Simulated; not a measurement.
**AlAs+ (doublet): one geometry, many settings**

Aim: run AlAs+ (doublet) at one geometry under a spread of methods and options, and see what each costs and gives.

Method: the settings change from run to run; program: unnamed code, Gaussian basis.

22 further runs of the same task are left out: 2 for a known fault of the program, 14 that didn't finish, 6 set aside as unsound or not needed.

## (1) What is computed

The geometry is a PBE0/def2-TZVP stationary point (not a proven minimum) of the parent state, kept for this charge and spin. No spin-orbit coupling is included. The filled d shell of As may be among the frozen orbitals whatever the setting's name suggests; the logs give the count.

2 atoms, charge 1, spin multiplicity 2.

Atoms are counted from 1 here; the program's logs count them from 0.

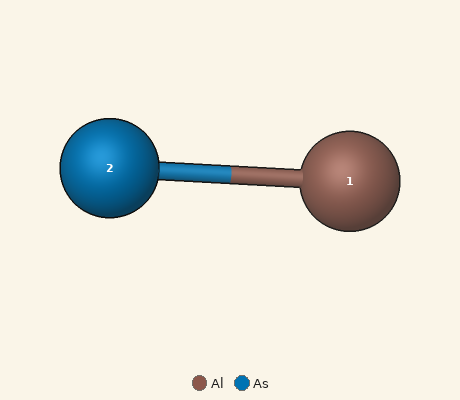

The geometry (aluminium brown, arsenic blue); atoms are numbered from 1 in the order of the file.

## (2) MRCISD+Q(relaxed)(3,3)/cc-pVDZ

Input file in.yaml:

```yaml
crystal:
  periodic: [false, false, false]
  atoms:
    - {symbol: Al, position_ang: [0.000000, 0.000000, 0.000000]}
    - {symbol: As, position_ang: [0.000000, 0.000000, 2.582200]}
basis:
  gaussian: {orbitals: cc-pVDZ}
total_charge: 1
magnetization: {spin_polarized: false, initial_magnetization: 1}
correlation: {method: fic_mrcisd_q_relaxed, electrons: outside_noble_gas, active_space: {window: {electrons: 3, orbitals: 3}, states: [{multiplicity: 2, weights: [1, 1, 1, 1]}, {multiplicity: 4, weights: [1]}], root: 3}}
accuracy: high
```

Run with:

```console
$ dft run in.yaml --threads 1 --pin off --events-out ev --progress --plain --max-ram 2393MiB
```

What it wrote:

```text
Functional definition: HF
  name "HF"
  cite "Fock, Z. Phys. 61, 126 (1930) doi:10.1007/BF01340294"
  parent pbe
  exchange = exact_x
  correlation = 0
835 factors; integrals over basis functions are off by at most 4.5e-9 eV
mean field evaluation 1: about -67366.3936 eV, gradient 1.7e1 eV
mean field evaluation 2: about -67366.4467 eV, gradient 1.7e1 eV
mean field evaluation 4: about -67368.4697 eV, gradient 4.9e0 eV
mean field evaluation 8: about -67368.7363 eV, gradient 1.9e-1 eV
mean field evaluation 16: about -67368.7367 eV, gradient 7.6e-9 eV
mean field evaluation 32: about -67368.5043 eV, gradient 2.6e-8 eV
mean field evaluation 64: about -67368.8605 eV, gradient 2.7e-2 eV
mean field evaluation 96: about -67363.7865 eV, gradient 3.9e-7 eV
mean field evaluation 128: about -67364.8707 eV, gradient 2.2e1 eV
mean field evaluation 160: about -67368.5132 eV, gradient 3.8e-1 eV
mean field evaluation 192: about -67366.8372 eV, gradient 1.4e1 eV
mean field evaluation 224: about -67363.4484 eV, gradient 1.1e1 eV
mean field evaluation 256: about -67368.6811 eV, gradient 5.6e0 eV
mean field evaluation 288: about -67368.5043 eV, gradient 2.1e-3 eV
mean field -67368.89665803 eV, -2475.7612879044 hartree, gradient 1.8e-8 eV, S^2 0.750000; 18 other end points of the search recorded, 0 dependent functions left out
reference -67368.86049776 eV, -2475.7599590391 hartree; 23, 22 occupied and 22, 23 virtual orbitals, 835 factors
state -67369.53786351 eV, -2475.7848517709 hartree
state -67369.23185413 eV, -2475.7736061337 hartree
state -67369.23052972 eV, -2475.7735574626 hartree
state -67368.94512292 eV, -2475.7630689563 hartree
contracted CI cycle   1: correlation 0.00000000 eV, 0.0000000000 hartree, residual 1.09e1 eV
contracted CI cycle   2: correlation -3.21584201 eV, -0.1181800142 hartree, residual 2.15e0 eV
contracted CI cycle   3: correlation -3.37626612 eV, -0.1240754914 hartree, residual 7.41e-1 eV
contracted CI cycle   4: correlation -3.39868512 eV, -0.1248993744 hartree, residual 3.18e-1 eV
contracted CI cycle   5: correlation -3.40304241 eV, -0.1250595019 hartree, residual 1.39e-1 eV
contracted CI cycle   6: correlation -3.40380848 eV, -0.1250876546 hartree, residual 5.50e-2 eV
contracted CI cycle   7: correlation -3.40389931 eV, -0.1250909925 hartree, residual 1.72e-2 eV
contracted CI cycle   8: correlation -3.40390834 eV, -0.1250913242 hartree, residual 6.24e-3 eV
contracted CI cycle   9: correlation -3.40390954 eV, -0.1250913685 hartree, residual 2.07e-3 eV
contracted CI cycle  10: correlation -3.40390970 eV, -0.1250913742 hartree, residual 7.07e-4 eV
contracted CI cycle  11: correlation -3.40390972 eV, -0.1250913748 hartree, residual 2.38e-4 eV
contracted CI cycle  12: correlation -3.40390972 eV, -0.1250913749 hartree, residual 7.86e-5 eV
contracted CI cycle  13: correlation -3.40390972 eV, -0.1250913749 hartree, residual 2.31e-5 eV
contracted CI cycle  14: correlation -3.40390972 eV, -0.1250913749 hartree, residual 7.02e-6 eV
contracted CI cycle  15: correlation -3.40390972 eV, -0.1250913749 hartree, residual 2.53e-6 eV
contracted CI cycle  16: correlation -3.40390972 eV, -0.1250913749 hartree, residual 9.68e-7 eV
state -67369.53786351 eV, -2475.7848517709 hartree; corrected -67373.43568772 eV, -2475.9280941688 hartree
contracted CI cycle   1: correlation 0.00000000 eV, 0.0000000000 hartree, residual 1.09e1 eV
contracted CI cycle   2: correlation -3.14463122 eV, -0.1155630657 hartree, residual 2.06e0 eV
contracted CI cycle   3: correlation -3.29133528 eV, -0.1209543404 hartree, residual 6.27e-1 eV
contracted CI cycle   4: correlation -3.30624112 eV, -0.1215021200 hartree, residual 2.18e-1 eV
contracted CI cycle   5: correlation -3.30845420 eV, -0.1215834492 hartree, residual 1.06e-1 eV
contracted CI cycle   6: correlation -3.30891628 eV, -0.1216004304 hartree, residual 4.20e-2 eV
contracted CI cycle   7: correlation -3.30897646 eV, -0.1216026420 hartree, residual 1.81e-2 eV
contracted CI cycle   8: correlation -3.30898747 eV, -0.1216030466 hartree, residual 6.15e-3 eV
contracted CI cycle   9: correlation -3.30898873 eV, -0.1216030930 hartree, residual 2.02e-3 eV
contracted CI cycle  10: correlation -3.30898887 eV, -0.1216030981 hartree, residual 6.91e-4 eV
contracted CI cycle  11: correlation -3.30898889 eV, -0.1216030989 hartree, residual 3.00e-4 eV
contracted CI cycle  12: correlation -3.30898890 eV, -0.1216030991 hartree, residual 1.55e-4 eV
contracted CI cycle  13: correlation -3.30898890 eV, -0.1216030992 hartree, residual 8.33e-5 eV
contracted CI cycle  14: correlation -3.30898890 eV, -0.1216030992 hartree, residual 3.66e-5 eV
contracted CI cycle  15: correlation -3.30898890 eV, -0.1216030992 hartree, residual 1.35e-5 eV
contracted CI cycle  16: correlation -3.30898890 eV, -0.1216030992 hartree, residual 4.08e-6 eV
contracted CI cycle  17: correlation -3.30898890 eV, -0.1216030992 hartree, residual 1.42e-6 eV
state -67369.23185413 eV, -2475.7736061337 hartree; corrected -67372.94864243 eV, -2475.9101955844 hartree
contracted CI cycle   1: correlation 0.00000000 eV, 0.0000000000 hartree, residual 1.09e1 eV
contracted CI cycle   2: correlation -3.14598666 eV, -0.1156128775 hartree, residual 2.05e0 eV
contracted CI cycle   3: correlation -3.29135064 eV, -0.1209549050 hartree, residual 6.22e-1 eV
contracted CI cycle   4: correlation -3.30607058 eV, -0.1214958528 hartree, residual 2.18e-1 eV
contracted CI cycle   5: correlation -3.30829600 eV, -0.1215776355 hartree, residual 1.05e-1 eV
contracted CI cycle   6: correlation -3.30876265 eV, -0.1215947846 hartree, residual 3.98e-2 eV
contracted CI cycle   7: correlation -3.30881492 eV, -0.1215967056 hartree, residual 1.32e-2 eV
contracted CI cycle   8: correlation -3.30882063 eV, -0.1215969153 hartree, residual 5.83e-3 eV
contracted CI cycle   9: correlation -3.30882161 eV, -0.1215969512 hartree, residual 2.04e-3 eV
contracted CI cycle  10: correlation -3.30882178 eV, -0.1215969577 hartree, residual 9.59e-4 eV
contracted CI cycle  11: correlation -3.30882183 eV, -0.1215969593 hartree, residual 4.70e-4 eV
contracted CI cycle  12: correlation -3.30882184 eV, -0.1215969597 hartree, residual 2.13e-4 eV
contracted CI cycle  13: correlation -3.30882184 eV, -0.1215969597 hartree, residual 9.29e-5 eV
contracted CI cycle  14: correlation -3.30882184 eV, -0.1215969598 hartree, residual 3.51e-5 eV
contracted CI cycle  15: correlation -3.30882184 eV, -0.1215969598 hartree, residual 1.26e-5 eV
contracted CI cycle  16: correlation -3.30882184 eV, -0.1215969598 hartree, residual 4.01e-6 eV
contracted CI cycle  17: correlation -3.30882184 eV, -0.1215969598 hartree, residual 1.21e-6 eV
state -67369.23052972 eV, -2475.7735574626 hartree; corrected -67372.94669395 eV, -2475.9101239792 hartree
contracted CI cycle   1: correlation 0.00000000 eV, 0.0000000000 hartree, residual 1.10e1 eV
contracted CI cycle   2: correlation -3.17529136 eV, -0.1166898051 hartree, residual 2.53e0 eV
contracted CI cycle   3: correlation -3.35940118 eV, -0.1234557164 hartree, residual 1.08e0 eV
contracted CI cycle   4: correlation -3.40180101 eV, -0.1250138812 hartree, residual 4.71e-1 eV
contracted CI cycle   5: correlation -3.41024472 eV, -0.1253241821 hartree, residual 2.15e-1 eV
contracted CI cycle   6: correlation -3.41228288 eV, -0.1253990828 hartree, residual 1.15e-1 eV
contracted CI cycle   7: correlation -3.41309457 eV, -0.1254289119 hartree, residual 8.17e-2 eV
contracted CI cycle   8: correlation -3.41339800 eV, -0.1254400627 hartree, residual 5.01e-2 eV
contracted CI cycle   9: correlation -3.41349988 eV, -0.1254438067 hartree, residual 2.42e-2 eV
contracted CI cycle  10: correlation -3.41353284 eV, -0.1254450182 hartree, residual 1.83e-2 eV
contracted CI cycle  11: correlation -3.41354431 eV, -0.1254454397 hartree, residual 6.46e-3 eV
contracted CI cycle  12: correlation -3.41354595 eV, -0.1254454997 hartree, residual 2.66e-3 eV
contracted CI cycle  13: correlation -3.41354619 eV, -0.1254455087 hartree, residual 1.03e-3 eV
contracted CI cycle  14: correlation -3.41354622 eV, -0.1254455099 hartree, residual 3.91e-4 eV
contracted CI cycle  15: correlation -3.41354623 eV, -0.1254455101 hartree, residual 1.88e-4 eV
contracted CI cycle  16: correlation -3.41354623 eV, -0.1254455101 hartree, residual 7.22e-5 eV
contracted CI cycle  17: correlation -3.41354623 eV, -0.1254455101 hartree, residual 2.76e-5 eV
contracted CI cycle  18: correlation -3.41354623 eV, -0.1254455101 hartree, residual 1.11e-5 eV
contracted CI cycle  19: correlation -3.41354623 eV, -0.1254455101 hartree, residual 5.39e-6 eV
contracted CI cycle  20: correlation -3.41354623 eV, -0.1254455101 hartree, residual 4.62e-6 eV
contracted CI cycle  21: correlation -3.41354623 eV, -0.1254455101 hartree, residual 2.68e-6 eV
contracted CI cycle  22: correlation -3.41354623 eV, -0.1254455101 hartree, residual 1.76e-6 eV
contracted CI cycle  23: correlation -3.41354623 eV, -0.1254455101 hartree, residual 6.51e-7 eV
contracted CI cycle  24: correlation -3.41354623 eV, -0.1254455101 hartree, residual 2.57e-7 eV
contracted CI cycle  25: correlation -3.41354623 eV, -0.1254455101 hartree, residual 1.04e-7 eV
state -67368.94512292 eV, -2475.7630689563 hartree; corrected -67372.80945785 eV, -2475.9050806457 hartree
state -67370.78008937 eV, -2475.8305027296 hartree
contracted CI cycle   1: correlation 0.00000000 eV, 0.0000000000 hartree, residual 1.07e1 eV
contracted CI cycle   2: correlation -3.04108990 eV, -0.1117579923 hartree, residual 1.65e0 eV
contracted CI cycle   3: correlation -3.13472295 eV, -0.1151989434 hartree, residual 5.18e-1 eV
contracted CI cycle   4: correlation -3.14464511 eV, -0.1155635765 hartree, residual 1.41e-1 eV
contracted CI cycle   5: correlation -3.14524796 eV, -0.1155857305 hartree, residual 3.49e-2 eV
contracted CI cycle   6: correlation -3.14529366 eV, -0.1155874102 hartree, residual 1.29e-2 eV
contracted CI cycle   7: correlation -3.14529996 eV, -0.1155876417 hartree, residual 4.73e-3 eV
contracted CI cycle   8: correlation -3.14530087 eV, -0.1155876751 hartree, residual 1.91e-3 eV
contracted CI cycle   9: correlation -3.14530101 eV, -0.1155876803 hartree, residual 6.55e-4 eV
contracted CI cycle  10: correlation -3.14530103 eV, -0.1155876808 hartree, residual 2.06e-4 eV
contracted CI cycle  11: correlation -3.14530103 eV, -0.1155876809 hartree, residual 7.76e-5 eV
contracted CI cycle  12: correlation -3.14530103 eV, -0.1155876809 hartree, residual 2.66e-5 eV
contracted CI cycle  13: correlation -3.14530103 eV, -0.1155876809 hartree, residual 8.31e-6 eV
contracted CI cycle  14: correlation -3.14530103 eV, -0.1155876809 hartree, residual 2.17e-6 eV
contracted CI cycle  15: correlation -3.14530103 eV, -0.1155876809 hartree, residual 5.28e-7 eV
state -67370.78008937 eV, -2475.8305027296 hartree; corrected -67374.26363265 eV, -2475.9585205837 hartree
Total energy: -67372.80945785 eV, -2475.9050806457 hartree
```

Wall time 41 s (1 thread of Intel Xeon at 2.50GHz, shared host).

From the report: 3 determinants; active occupations (of the averaged states) 1.11, 0.99, 0.90.

## (3) MP2 on UHF/6-31G*

Input file in.yaml:

```yaml
crystal:
  periodic: [false, false, false]
  atoms:
    - {symbol: Al, position_ang: [0.000000, 0.000000, 0.000000]}
    - {symbol: As, position_ang: [0.000000, 0.000000, 2.582200]}
basis:
  gaussian: {orbitals: "6-31G*"}
total_charge: 1
magnetization: {spin_polarized: true, initial_magnetization: 1}
correlation: {method: mp2, electrons: valence}
```

Same command.

What it wrote (excerpt; [...] marks lines left out):

```text
Functional definition: HF
  name "HF"
  cite "Fock, Z. Phys. 61, 126 (1930) doi:10.1007/BF01340294"
  parent pbe
[...]
496 factors; integrals over basis functions are off by at most 1.1e-3 eV
[...]
mean field -67363.01347472 eV, -2475.5450849054 hartree, gradient 2.0e-6 eV, S^2 1.832312; 16 other end points of the search recorded, 0 dependent functions left out
14 core orbitals not correlated: weight in the atoms' cores, before any rotation towards them, 1.000 or more for the frozen orbitals, at most 0.000 for the correlated occupied ones
reference -67363.01347472 eV, -2475.5450849054 hartree; 9, 8 occupied and 31, 32 virtual orbitals, 496 factors
second order -6.57024291 eV of doubles, -0.00000000 eV of singles
Total energy: -67369.58371762 eV, -2475.7865368787 hartree
```

Wall time 39 s (1 thread of Intel Xeon at 2.50GHz, shared host).

From the report: ⟨S²⟩ of the determinant 1.832 (pure doublet: 0.75). The determinant is far from a pure spin state, so its energy mixes those of several spin states (harmless only where they are near-degenerate, as at dissociation).

## (4) MP2 on ROHF/def2-SVP

Input file in.yaml:

```yaml
crystal:
  periodic: [false, false, false]
  atoms:
    - {symbol: Al, position_ang: [0.000000, 0.000000, 0.000000]}
    - {symbol: As, position_ang: [0.000000, 0.000000, 2.582200]}
basis:
  gaussian: {orbitals: def2-SVP}
total_charge: 1
magnetization: {spin_polarized: false, initial_magnetization: 1}
correlation: {method: mp2, electrons: outside_noble_gas}
scf: {lower_state_search: off}
```

Launched as before.

What it wrote (excerpt; [...] marks lines left out):

```text
Functional definition: HF
  name "HF"
  cite "Fock, Z. Phys. 61, 126 (1930) doi:10.1007/BF01340294"
  parent pbe
[...]
474 factors; integrals over basis functions are off by at most 1.1e-3 eV
[...]
mean field -67359.67894674 eV, -2475.4225432624 hartree, gradient 1.5e-6 eV, S^2 0.750000; 0 other end points of the search recorded, 0 dependent functions left out
19 core orbitals not correlated: weight in the atoms' cores, before any rotation towards them, 1.000 or more for the frozen orbitals, at most 0.000 for the correlated occupied ones
reference -67359.67894674 eV, -2475.4225432624 hartree; 4, 3 occupied and 27, 28 virtual orbitals, 474 factors
second order -2.82258489 eV of doubles, -0.10594017 eV of singles
Total energy: -67362.60747180 eV, -2475.5301645732 hartree
Checks for a lower state left out: stability, starts, cluster_reference, orbital_swaps, neighbouring_geometries, increment
```

Run time: 1.7 s. Hardware: 1 thread of Intel Xeon at 2.50GHz, shared host.

## (5) MRCISD+Q(7,7)/STO-3G

Input file in.yaml:

```yaml
crystal:
  periodic: [false, false, false]
  atoms:
    - {symbol: Al, position_ang: [0.000000, 0.000000, 0.000000]}
    - {symbol: As, position_ang: [0.000000, 0.000000, 2.582200]}
basis:
  gaussian: {orbitals: STO-3G, fitting: {mean_field: def2-universal-jkfit}}
total_charge: 1
magnetization: {spin_polarized: false, initial_magnetization: 1}
correlation: {method: fic_mrcisd_q, electrons: outside_noble_gas, active_space: {window: {electrons: 7, orbitals: 7}}}
scf: {lower_state_search: light}
```

Launched as before.

What it wrote (excerpt; [...] marks lines left out):

```text
Functional definition: HF
  name "HF"
  cite "Fock, Z. Phys. 61, 126 (1930) doi:10.1007/BF01340294"
  parent pbe
[...]
394 factors; integrals over basis functions are off by at most 1.7e-2 eV
[...]
mean field -66615.40657256 eV, -2448.0710379972 hartree, gradient 1.8e-6 eV, S^2 0.750000; 16 other end points of the search recorded, 0 dependent functions left out
reference -66615.40657256 eV, -2448.0710379972 hartree; 23, 22 occupied and 4, 5 virtual orbitals, 394 factors
state -66617.18190093 eV, -2448.1362801116 hartree
contracted CI cycle   1: correlation 0.00000000 eV, 0.0000000000 hartree, residual 2.28e0 eV
contracted CI cycle   2: correlation -0.24324668 eV, -0.0089391508 hartree, residual 8.03e-1 eV
contracted CI cycle   3: correlation -0.26966875 eV, -0.0099101438 hartree, residual 2.23e-1 eV
contracted CI cycle   4: correlation -0.27180138 eV, -0.0099885165 hartree, residual 5.70e-2 eV
contracted CI cycle   5: correlation -0.27191674 eV, -0.0099927560 hartree, residual 1.52e-2 eV
contracted CI cycle   6: correlation -0.27192448 eV, -0.0099930404 hartree, residual 3.23e-3 eV
contracted CI cycle   7: correlation -0.27192486 eV, -0.0099930541 hartree, residual 7.86e-4 eV
state -66617.18190093 eV, -2448.1362801116 hartree; corrected -66617.45807735 eV, -2448.1464294078 hartree
Total energy: -66617.45807735 eV, -2448.1464294078 hartree
```

Run time: 36 s. Hardware: 1 thread of Intel Xeon at 2.50GHz, shared host.

From the report: 608 determinants; active occupations 1.99, 1.94, 1.00, 1.00, 1.00, 0.04, 0.03.

## (6) BCCD on UHF/6-31G

Input file in.yaml:

```yaml
crystal:
  periodic: [false, false, false]
  atoms:
    - {symbol: Al, position_ang: [0.000000, 0.000000, 0.000000]}
    - {symbol: As, position_ang: [0.000000, 0.000000, 2.582200]}
basis:
  gaussian: {orbitals: 6-31G}
total_charge: 1
magnetization: {spin_polarized: true, initial_magnetization: 1}
correlation: {method: bccd, electrons: outside_noble_gas}
```

Launched as before.

What it wrote (excerpt; [...] marks lines left out):

```text
Functional definition: HF
  name "HF"
  cite "Fock, Z. Phys. 61, 126 (1930) doi:10.1007/BF01340294"
  parent pbe
[...]
388 factors; integrals over basis functions are off by at most 4.0e-4 eV
[...]
mean field -67361.21619070 eV, -2475.4790359360 hartree, gradient 1.3e-6 eV, S^2 1.803321; 19 other end points of the search recorded, 0 dependent functions left out
determinant -67361.21619070 eV, -2475.4790359360 hartree, with singles and doubles -67362.95600518 eV, -2475.5429729387 hartree
determinant -67360.92924388 eV, -2475.4684908347 hartree, with singles and doubles -67362.95077061 eV, -2475.5427805718 hartree
determinant -67359.80153992 eV, -2475.4270484787 hartree, with singles and doubles -67361.84364946 eV, -2475.5020946201 hartree
determinant -67359.77557731 eV, -2475.4260943704 hartree, with singles and doubles -67361.64115645 eV, -2475.4946531394 hartree
[...]
determinant -67359.67642989 eV, -2475.4224507700 hartree, with singles and doubles -67361.74752561 eV, -2475.4985621336 hartree
determinant -67359.48053538 eV, -2475.4152517794 hartree, with singles and doubles -67361.87277935 eV, -2475.5031651239 hartree
determinant -67358.24462374 eV, -2475.3698328643 hartree, with singles and doubles -67359.60360807 eV, -2475.4197746174 hartree
19 core orbitals not correlated: weight in the atoms' cores, before any rotation towards them, 1.000 or more for the frozen orbitals, at most 0.000 for the correlated occupied ones
reference -67361.21619070 eV, -2475.4790359360 hartree; 4, 3 occupied and 19, 20 virtual orbitals, 388 factors
second order -1.08207683 eV of doubles, -0.00000000 eV of singles
cycle   1  -1.85734777 eV  change   -6.2e-3 eV  update   1.1e-2
[...]
cycle  14  -1.87572302 eV  change    2.4e-6 eV  update   4.1e-6
WARN: the results are in doubt because among natural orbitals full CI differs from the method by +0.703 eV
Total energy: -67363.09191372 eV, -2475.5479674854 hartree
In doubt: among natural orbitals full CI differs from the method by +0.703 eV
```

It took 90 s on 1 thread of Intel Xeon at 2.50GHz, shared host.

From the report: ⟨S²⟩ of the determinant 1.803 (pure doublet: 0.75); correlation -1.8757 eV; largest double amplitude 0.32. The determinant is far from a pure spin state, so its energy mixes those of several spin states (harmless only where they are near-degenerate, as at dissociation). Mind the lines of doubt at the end of the log.

## (7) MP2 on UHF/6-31G*

Input file in.yaml:

```yaml
crystal:
  periodic: [false, false, false]
  atoms:
    - {symbol: Al, position_ang: [0.000000, 0.000000, 0.000000]}
    - {symbol: As, position_ang: [0.000000, 0.000000, 2.582200]}
basis:
  gaussian: {orbitals: "6-31G*"}
total_charge: 1
magnetization: {spin_polarized: true, initial_magnetization: 1}
correlation: {method: mp2, electrons: outside_noble_gas}
accuracy: high
```

The command is unchanged.

What it wrote (excerpt; [...] marks lines left out):

```text
Functional definition: HF
  name "HF"
  cite "Fock, Z. Phys. 61, 126 (1930) doi:10.1007/BF01340294"
  parent pbe
[...]
842 factors; integrals over basis functions are off by at most 3.9e-9 eV
[...]
mean field -67363.01348846 eV, -2475.5450854106 hartree, gradient 4.8e-8 eV, S^2 1.832312; 18 other end points of the search recorded, 0 dependent functions left out
19 core orbitals not correlated: weight in the atoms' cores, before any rotation towards them, 1.000 or more for the frozen orbitals, at most 0.000 for the correlated occupied ones
reference -67363.01348846 eV, -2475.5450854106 hartree; 4, 3 occupied and 31, 32 virtual orbitals, 842 factors
second order -2.17159369 eV of doubles, -0.00000000 eV of singles
Total energy: -67365.18508216 eV, -2475.6248900068 hartree
```

Wall time 60 s (1 thread of Intel Xeon at 2.50GHz, shared host).

From the report: ⟨S²⟩ of the determinant 1.832 (pure doublet: 0.75). The determinant is far from a pure spin state, so its energy mixes those of several spin states (harmless only where they are near-degenerate, as at dissociation).

(Continued in part 2 of 2.)
